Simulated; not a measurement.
Single-point calculation of Mo₃Se₄ (part 1 of 2)

The run: single-point calculation of Mo₃Se₄ (R-3, 14 atoms in the cell). Method and program: DFT r2SCAN, scalar-relativistic, plane waves, PAW, spin-polarised.

The structure derives from an entry of the Crystallography Open Database. Figures and captions count atoms from 1; the log counts them from 0 in places.

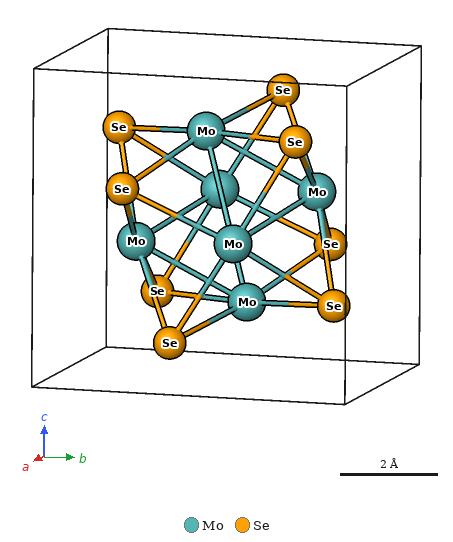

*The input geometry (ball-and-stick view of the cell of the calculation, seen slightly off an axis). An atom can appear more than once, as a periodic image.*

**Input**
```yaml
crystal:
  lattice:
    - [4.7725, 2.7554041597, 3.7366666667]
    - [-4.7725, 2.7554041597, 3.7366666667]
    - [0.0, -5.5108083194, 3.7366666667]
  atoms:
    - { symbol: Mo, position: [0.223, 0.4129, 0.5461], spin: 1.0 }
    - { symbol: Mo, position: [0.5461, 0.223, 0.4129], spin: 1.0 }
    - { symbol: Mo, position: [0.4129, 0.5461, 0.223], spin: 1.0 }
    - { symbol: Mo, position: [0.777, 0.5871, 0.4539], spin: 1.0 }
    - { symbol: Mo, position: [0.4539, 0.777, 0.5871], spin: 1.0 }
    - { symbol: Mo, position: [0.5871, 0.4539, 0.777], spin: 1.0 }
    - { symbol: Se, position: [0.3792, 0.1274, 0.7447] }
    - { symbol: Se, position: [0.7447, 0.3792, 0.1274] }
    - { symbol: Se, position: [0.1274, 0.7447, 0.3792] }
    - { symbol: Se, position: [0.6208, 0.8726, 0.2553] }
    - { symbol: Se, position: [0.2553, 0.6208, 0.8726] }
    - { symbol: Se, position: [0.8726, 0.2553, 0.6208] }
    - { symbol: Se, position: [0.2137, 0.2137, 0.2137] }
    - { symbol: Se, position: [0.7863, 0.7863, 0.7863] }
basis:
  ecutwfc: 500
kpoints:
  mp_grid: { grid: [3, 3, 3] }
hamiltonian:
  xc: r2scan
scf:
  occupations: { method: gaussian, width: 0.1 }
  lower_state_search: "off"
output:
  forces: true
  stress: true
  eigenvalues: true
  populations: true
magnetization:
  spin_polarized: true
```

Hardware: 4 threads of Intel Xeon @ 2.50GHz (Skylake/Cascade Lake), 192 GiB of memory available, shared host.

Command:
```bash
dft run input.yaml --threads 4 --pin off --max-ram 10240MiB --backend cpu --events-out ev --progress --plain --runs-dir out
```

**What the program printed**
```
Engine: dft, x86_64-unknown-linux-gnu
Pseudopotentials: kind: paw
Pseudopotential: Mo, paw, valence charge 14, recommended cutoff 500 eV (meta_gga), Mo.paw
Pseudopotential: Se, paw, valence charge 16, recommended cutoff 500 eV (meta_gga), Se.paw
Functional definition: r2SCAN
  parameter k0 = 0.174
  parameter k1 = 0.065
  parameter a1 = 4.9479
  exchange = r2scan_x(k0 = k0, k1 = k1, a1 = a1)
  correlation = r2scan_c
Crystal: 14 atoms, lattice volume = 294.827 Å³
Basis set: ecut = 500 eV, 7489 PW (Γ), exchange–correlation on 200×200×200 points (64 copies of the dense FFT grid, shifted against one another)
Bands: 131, of which v1, the nominal top of the filled ones, is band 106 counted from 1 (105 counted from 0)
Symmetry: 6 space group operations
Space group: R-3 (ITA 148), of the structure as read, at distance tolerance 6.7e-5 Å
Magnetic group: BNS 148.17 (UNI 1247), of the structure as read, at distance tolerance 6.7e-5 Å
k-points: 6 of 27
Non-local potential: Mo, projectors of the file, l = 0: 3, l = 1: 2, l = 2: 2, l = 3: 1
Non-local potential: Se, projectors of the file, l = 0: 2, l = 1: 2, l = 2: 3, l = 3: 1
PAW form: soft (Blöchl's): semilocal exchange-correlation on the pseudo side does not see the compensation charge
PAW frozen core: Mo, regenerated for the run's functional (the file was generated under x = pbe(κ = 0.804, μ = 0.2195149727645171), c = pbe(β = 0.06672455060314922))
PAW frozen core: Se, regenerated for the run's functional (the file was generated under x = pbe(κ = 0.804, μ = 0.2195149727645171), c = pbe(β = 0.06672455060314922))
PAW one-centre angular grid: Mo, 590 points (default); XC on 160 Gauss nodes
PAW one-centre angular grid: Se, 590 points (default); XC on 160 Gauss nodes
Initial density: superposition of atomic densities (chi_scale 0.1, normalization cell)
Starting moments: Σ|m| = 6 μB on 6 of 14 sites
Initial wavefunctions: pseudopotential atomic-orbital guess
Functional: x = r2scan, c = r2scan; τ floored in thin density (d = 2e-4 eV/Å³)
SCF iter   1: F=-73630.673440 eV  HF=-73642.344440 eV  |F-HF|=1.17e1  |Δ(HF+E_count)|=         —  Δρ=5.01e-2 (↑5.01e-2 ↓2.49e-2)  dr2=1.72e1  dr2_τ=2.74e-1  dr2_m=1.28e0  M=2.820 μB ∫|m|=2.981 μB  β_m=0.30  ethr=3.10e-3  ⟨swp⟩=6.2  Hψ=5625  notcnv=0  defer=1
preconditioner: auto → Kerker (q_TF=auto, 2.582 Å⁻¹)  [metal: Δε(μ)=0.020 eV  Ē_g=9.033 eV  σ=0.100 eV  W_gap=0.11  n_scr=80 (ndim 8)  ℏωp=19.8 eV  f_vac=0.065  D(μ)=11.65/eV (n_scr^D=86)]
spin=Collinear: Kerker preconditioning applied to the charge; magnetization (m = ρ↑ − ρ↓) channel mixes plain (no charge-response kernel on spin).
SCF iter   2: F=-73635.842857 eV  HF=-73639.920955 eV  |F-HF|=4.08e0  |Δ(HF+E_count)|=    2.42e0  Δρ=3.33e-2 (↑3.33e-2 ↓1.86e-2)  dr2=7.41e0  dr2_τ=6.26e-2  dr2_m=7.12e-1  M=2.519 μB ∫|m|=2.703 μB  β_m=0.30  ethr=3.10e-3  ⟨swp⟩=2.2  Hψ=2296  notcnv=0  defer=207  κ⁻¹=1.0e0(r=1)
SCF iter   3: F=-73637.177482 eV  HF=-73638.908896 eV  |F-HF|=1.73e0  |Δ(HF+E_count)|=    1.01e0  Δρ=1.56e-2 (↑1.46e-2 ↓1.56e-2)  dr2=2.83e0  dr2_τ=6.26e-2  dr2_m=4.07e-1  M=2.197 μB ∫|m|=2.407 μB  β_m=0.30  ethr=3.10e-3  ⟨swp⟩=2.7  Hψ=2040  notcnv=0  defer=207  κ⁻¹=2.6e-3(r=2)
SCF iter   4: F=-73638.275220 eV  HF=-73638.934243 eV  |F-HF|=6.59e-1  |Δ(HF+E_count)|=   2.53e-2  Δρ=1.51e-2 (↑1.51e-2 ↓6.69e-3)  dr2=8.58e-1  dr2_τ=2.32e-2  dr2_m=2.35e-1  M=2.100 μB ∫|m|=2.276 μB  β_m=0.30  ethr=1.34e-3  ⟨swp⟩=3.4  Hψ=3170  notcnv=0  defer=203  κ⁻¹=9.9e-4(r=3)
SCF iter   5: F=-73638.755472 eV  HF=-73638.830997 eV  |F-HF|=7.55e-2  |Δ(HF+E_count)|=   1.03e-1  Δρ=8.81e-3 (↑6.41e-3 ↓8.81e-3)  dr2=2.18e-1  dr2_τ=1.28e-2  dr2_m=1.48e-1  M=1.838 μB ∫|m|=2.018 μB  β_m=0.30  ethr=4.05e-4  ⟨swp⟩=3.6  Hψ=2790  notcnv=0  defer=203  κ⁻¹=4.6e-4(r=4)
SCF iter   6: F=-73638.881926 eV  HF=-73638.863267 eV  |F-HF|=1.87e-2  |Δ(HF+E_count)|=   3.23e-2  Δρ=6.48e-3 (↑6.48e-3 ↓5.56e-3)  dr2=2.21e-2  dr2_τ=2.85e-3  dr2_m=9.56e-2  M=1.664 μB ∫|m|=1.833 μB  β_m=0.30  ethr=1.03e-4  ⟨swp⟩=2.1  Hψ=2933  notcnv=0  defer=199  κ⁻¹=3.5e-5(r=5)
SCF iter   7: F=-73638.907927 eV  HF=-73638.873835 eV  |F-HF|=3.41e-2  |Δ(HF+E_count)|=   1.06e-2  Δρ=4.92e-3 (↑4.92e-3 ↓4.77e-3)  dr2=8.64e-3  dr2_τ=1.15e-3  dr2_m=6.21e-2  M=1.511 μB ∫|m|=1.672 μB  β_m=0.30  ethr=1.04e-5  ⟨swp⟩=2.0  Hψ=2774  notcnv=0  defer=199  κ⁻¹=1.0e-5(r=6)
SCF iter   8: F=-73638.915816 eV  HF=-73638.893664 eV  |F-HF|=2.22e-2  |Δ(HF+E_count)|=   1.98e-2  Δρ=4.17e-3 (↑4.17e-3 ↓3.74e-3)  dr2=5.07e-3  dr2_τ=7.07e-4  dr2_m=4.14e-2  M=1.380 μB ∫|m|=1.530 μB  β_m=0.30  ethr=4.08e-6  ⟨swp⟩=2.0  Hψ=2624  notcnv=0  defer=199  κ⁻¹=7.6e-6(r=7)
SCF iter   9: F=-73638.924985 eV  HF=-73638.906737 eV  |F-HF|=1.82e-2  |Δ(HF+E_count)|=   1.31e-2  Δρ=3.30e-3 (↑3.19e-3 ↓3.30e-3)  dr2=6.54e-4  dr2_τ=4.60e-4  dr2_m=2.83e-2  M=1.263 μB ∫|m|=1.403 μB  β_m=0.88  ethr=2.39e-6  ⟨swp⟩=2.0  Hψ=2734  notcnv=0  defer=199
Mixer restart at iter 9: flushing history
spin-set hold released at iteration 9 (site moments contracting): the magnetisation degrees of freedom join the quasi-Newton model from the next iteration; the mixer history was flushed
SCF iter  10: F=-73638.936698 eV  HF=-73638.927899 eV  |F-HF|=8.80e-3  |Δ(HF+E_count)|=   2.12e-2  Δρ=1.60e-3 (↑1.49e-3 ↓1.60e-3)  dr2=7.82e-4  dr2_τ=5.32e-4  dr2_m=6.23e-3  M=1.008 μB ∫|m|=1.125 μB  β_m=1.20  ethr=3.08e-7  ⟨swp⟩=3.0  Hψ=3038  notcnv=0  defer=199  κ⁻¹=1.0e0(r=1)
SCF iter  11: F=-73638.948237 eV  HF=-73638.941290 eV  |F-HF|=6.95e-3  |Δ(HF+E_count)|=   1.34e-2  Δρ=8.18e-4 (↑6.81e-4 ↓8.18e-4)  dr2=1.05e-3  dr2_τ=1.50e-4  dr2_m=1.12e-3  M=0.672 μB ∫|m|=0.752 μB  β_m=1.20  ethr=3.08e-7  ⟨swp⟩=3.0  Hψ=3112  notcnv=0  defer=199  κ⁻¹=3.5e-2(r=2)
SCF iter  12: F=-73638.953629 eV  HF=-73638.949538 eV  |F-HF|=4.09e-3  |Δ(HF+E_count)|=   8.25e-3  Δρ=5.23e-4 (↑3.70e-4 ↓5.23e-4)  dr2=8.57e-4  dr2_τ=2.44e-5  dr2_m=2.11e-4  M=0.432 μB ∫|m|=0.481 μB  β_m=1.20  ethr=3.08e-7  ⟨swp⟩=3.0  Hψ=3092  notcnv=0  defer=199  κ⁻¹=7.7e-3(r=3)
SCF iter  13: F=-73638.956185 eV  HF=-73638.955441 eV  |F-HF|=7.44e-4  |Δ(HF+E_count)|=   5.90e-3  Δρ=2.32e-4 (↑1.80e-4 ↓2.32e-4)  dr2=2.20e-4  dr2_τ=7.87e-6  dr2_m=5.40e-5  M=0.197 μB ∫|m|=0.215 μB  β_m=0.49  ethr=3.08e-7  ⟨swp⟩=3.0  Hψ=3099  notcnv=0  defer=199  κ⁻¹=1.6e-3(r=4)
SCF iter  14: F=-73638.956673 eV  HF=-73638.956517 eV  |F-HF|=1.56e-4  |Δ(HF+E_count)|=   1.08e-3  Δρ=1.30e-4 (↑1.30e-4 ↓1.08e-4)  dr2=5.01e-5  dr2_τ=1.25e-6  dr2_m=2.29e-5  M=0.013 μB ∫|m|=0.032 μB  β_m=1.20  ethr=1.04e-7  ⟨swp⟩=3.0  Hψ=3111  notcnv=0  defer=199  κ⁻¹=6.2e-4(r=5)
SCF iter  15: F=-73638.955840 eV  HF=-73638.955789 eV  |F-HF|=5.08e-5  |Δ(HF+E_count)|=   7.28e-4  Δρ=5.23e-5 (↑4.41e-5 ↓5.23e-5)  dr2=3.04e-5  dr2_τ=4.46e-7  dr2_m=1.81e-6  M=0.038 μB ∫|m|=0.042 μB  β_m=0.69  ethr=2.36e-8  ⟨swp⟩=2.8  Hψ=2902  notcnv=0  defer=199  κ⁻¹=5.6e-4(r=6)
SCF iter  16: F=-73638.955865 eV  HF=-73638.955851 eV  |F-HF|=1.40e-5  |Δ(HF+E_count)|=   6.18e-5  Δρ=3.15e-5 (↑3.06e-5 ↓3.15e-5)  dr2=1.18e-5  dr2_τ=6.77e-8  dr2_m=4.38e-7  M=-0.007 μB ∫|m|=0.008 μB  β_m=1.20  ethr=1.44e-8  ⟨swp⟩=3.0  Hψ=2871  notcnv=0  defer=199  κ⁻¹=1.4e-4(r=7)
SCF iter  17: F=-73638.955863 eV  HF=-73638.955859 eV  |F-HF|=3.48e-6  |Δ(HF+E_count)|=   8.47e-6  Δρ=2.43e-5 (↑2.27e-5 ↓2.43e-5)  dr2=5.10e-6  dr2_τ=1.12e-7  dr2_m=7.13e-7  M=-0.021 μB ∫|m|=0.023 μB  β_m=1.20  ethr=5.57e-9  ⟨swp⟩=2.0  Hψ=2655  notcnv=0  defer=199  κ⁻¹=5.0e-5(r=8)
SCF iter  18: F=-73638.955866 eV  HF=-73638.955864 eV  |F-HF|=1.62e-6  |Δ(HF+E_count)|=   5.24e-6  Δρ=1.45e-5 (↑1.45e-5 ↓1.28e-5)  dr2=2.28e-6  dr2_τ=3.32e-8  dr2_m=2.65e-7  M=-0.013 μB ∫|m|=0.014 μB  β_m=1.20  ethr=2.40e-9  ⟨swp⟩=2.0  Hψ=2649  notcnv=0  defer=199  κ⁻¹=6.1e-5(r=8)
SCF iter  19: F=-73638.955868 eV  HF=-73638.955865 eV  |F-HF|=2.46e-6  |Δ(HF+E_count)|=   7.94e-7  Δρ=1.05e-5 (↑1.05e-5 ↓8.40e-6)  dr2=8.85e-7  dr2_τ=1.55e-8  dr2_m=1.13e-7  M=-0.008 μB ∫|m|=0.009 μB  β_m=1.20  ethr=1.08e-9  ⟨swp⟩=2.0  Hψ=2655  notcnv=0  defer=199  κ⁻¹=6.8e-5(r=8)
SCF iter  20: F=-73638.955869 eV  HF=-73638.955868 eV  |F-HF|=7.40e-7  |Δ(HF+E_count)|=   2.81e-6  Δρ=6.21e-6 (↑5.72e-6 ↓6.21e-6)  dr2=3.31e-7  dr2_τ=3.08e-9  dr2_m=2.33e-8  M=-0.001 μB ∫|m|=0.002 μB  β_m=0.59  ethr=4.18e-10  ⟨swp⟩=3.0  Hψ=2943  notcnv=0  defer=199  κ⁻¹=5.7e-5(r=8)
SCF iter  21: F=-73638.955869 eV  HF=-73638.955869 eV  |F-HF|=9.13e-8  |Δ(HF+E_count)|=   7.82e-7  Δρ=3.85e-6 (↑3.85e-6 ↓3.61e-6)  dr2=1.07e-7  dr2_τ=1.11e-9  dr2_m=1.64e-8  M=0.000 μB ∫|m|=0.001 μB  β_m=1.20  ethr=1.56e-10  ⟨swp⟩=2.0  Hψ=2655  notcnv=0  defer=199  κ⁻¹=2.1e-5(r=8)
iter 22 did not close the SCF: its close was put off for a magnetic moment that had not settled (scf_convergence_deferred on its scf_iter line)
SCF iter  22: F=-73638.955869 eV  HF=-73638.955869 eV  |F-HF|=8.77e-8  |Δ(HF+E_count)|=   4.35e-8  Δρ=1.74e-6 (↑1.74e-6 ↓1.52e-6)  dr2=2.50e-8  dr2_τ=5.09e-10  dr2_m=2.51e-9  M=0.001 μB ∫|m|=0.001 μB  β_m=1.20  ethr=4.72e-11  ⟨swp⟩=11.8  Hψ=6747  notcnv=0  κ⁻¹=5.4e-5(r=8)
iter 23 did not close the SCF: its close was put off for a magnetic moment that had not settled (scf_convergence_deferred on its scf_iter line)
SCF iter  23: F=-73638.955869 eV  HF=-73638.955869 eV  |F-HF|=7.07e-8  |Δ(HF+E_count)|=   2.95e-8  Δρ=1.05e-6 (↑1.03e-6 ↓1.05e-6)  dr2=8.20e-9  dr2_τ=1.62e-10  dr2_m=8.82e-10  M=0.001 μB ∫|m|=0.001 μB  β_m=1.20  ethr=1.18e-11  ⟨swp⟩=1.5  Hψ=4103  notcnv=0  κ⁻¹=1.2e-4(r=8)
SCF iter  24: F=-73638.955869 eV  HF=-73638.955869 eV  |F-HF|=1.74e-8  |Δ(HF+E_count)|=   6.39e-8  Δρ=6.35e-7 (↑6.35e-7 ↓5.73e-7)  dr2=3.00e-9  dr2_τ=2.96e-11  dr2_m=7.58e-11  M=0.000 μB ∫|m|=0.000 μB  ethr=3.87e-12  ⟨swp⟩=1.1  Hψ=4278  notcnv=0
WARN: the starting moments were not kept: the SCF closed with an absolute magnetisation of 3.4e-4 μB, where they sum to 6 μB in size (6 sites). That is at most 0.1 of that sum. Measured as dr2_m measures the in/out step, that magnetisation stands 5.3e-9 eV from none, at or under the dr2_threshold of 1.0e-7 eV: it is no larger than a step whose dr2_m would equal this threshold. The system may hold no moment; this SCF shows only that its start led to no more than that. To try another start: raise the starting moments (crystal.atoms[].spin, magnetization.per_species, magnetization.initial_magnetization, or on a non-collinear deck that types none of these the spinor_matrix: blocks that start its atoms; where the total moment is fixed, keep their sum and leave initial_magnetization as it is; typed ones take the place of any that the run laid by itself, positive ones on a crystal's lanthanoids without a Hubbard term where scf.initial_density.shell_occupations: [] is typed) or, if the notice of its spin-set hold's release reads "site moments contracting" or "site moments show no strong build", lengthen the hold (scf.mixing.spin_hold: { on: { confirm: 4 } }). Each may lead to a state that holds a moment. A second SCF, from the converged charge density, with the starting moments and any scf.initial_density.shell_occupations laid on it anew, would have followed, and was not run: the deck does not ask for one (magnetization.retry_lost_moments is false, the default). To let it run, set magnetization.retry_lost_moments: true and run the deck again, where that key's refused combinations let it; where memory then withholds it, that run's warning says so.
SCF 1 converged in 24 iterations: F = -73638.955869 eV  dr2 = 3.00e-9
  greatest PAW one-centre occupation: 1.000 electrons in one spin orbital (limit 2), on the Se atom at site 9 (counted from 0), in its partial waves of l = 2
```

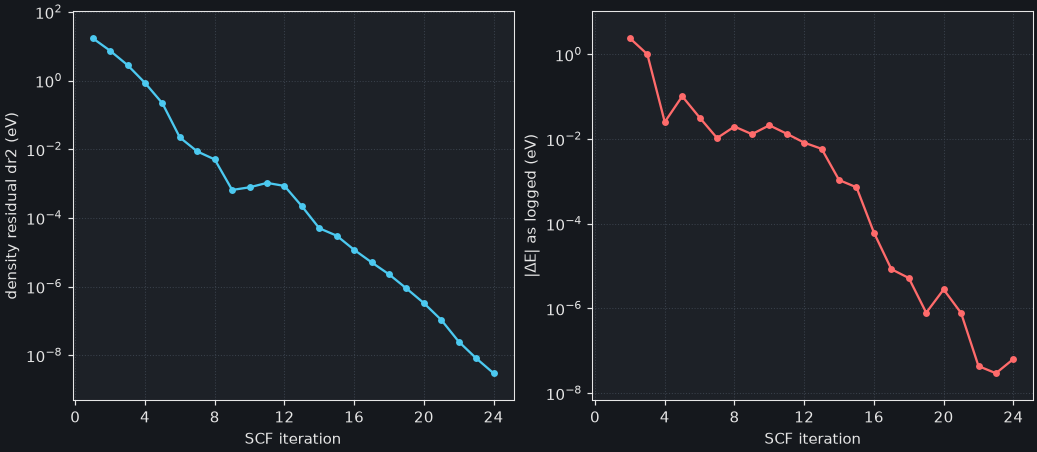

*Convergence of the self-consistent field: density residual dr2 and size of the energy change against the SCF iteration.*

The residual falls almost steadily, with no more than small rises.

```
this state was not tested for a lower state beside it, because the mixer in use, unlike msr1, does not test its closes by its own steps (another_mixer; see scf.mixing.algorithm and scf.lower_state_search)
SCF converged after 24 iterations
Magnetization: 0.0003 μB (106.0002 up, 105.9998 down)
Absolute magnetization: 0.0003 μB (∫|ρ↑−ρ↓|, with the PAW one-centre terms)
Spin contamination: 0.0000 ħ² per cell (⟨S²⟩ above its minimum at these occupations)
Per-site moments (μB) at R_I (Å): [(3.380403878735389e-5, 1.0500678994428845), (3.380403878776538e-5, 1.0500678994428843), (3.3804038787578086e-5, 1.0500678994428843), (3.380403878716947e-5, 1.0500678994428845), (3.380403878755027e-5, 1.050067899442884), (3.380403878762227e-5, 1.0500678994428845), (4.421979570881677e-6, 1.0500678994428845), (4.42197957057794e-6, 1.0500678994428845), (4.421979570454636e-6, 1.050067899442884), (4.421979570992345e-6, 1.0500678994428843), (4.421979570188677e-6, 1.0500678994428845), (4.421979570394887e-6, 1.0500678994428843), (3.1405729688066746e-6, 1.0506413008367217), (3.1405729688223998e-6, 1.0506413008367215)]
Free energy (F): -73638.955869 eV
```

The r2SCAN single point behind this (14 atoms in its input) needed 63 s (wall time) on 4 threads of Intel Xeon Platinum 8259CL (Skylake/Cascade Lake). The machine was shared, so the time is rough. The program was a development build.
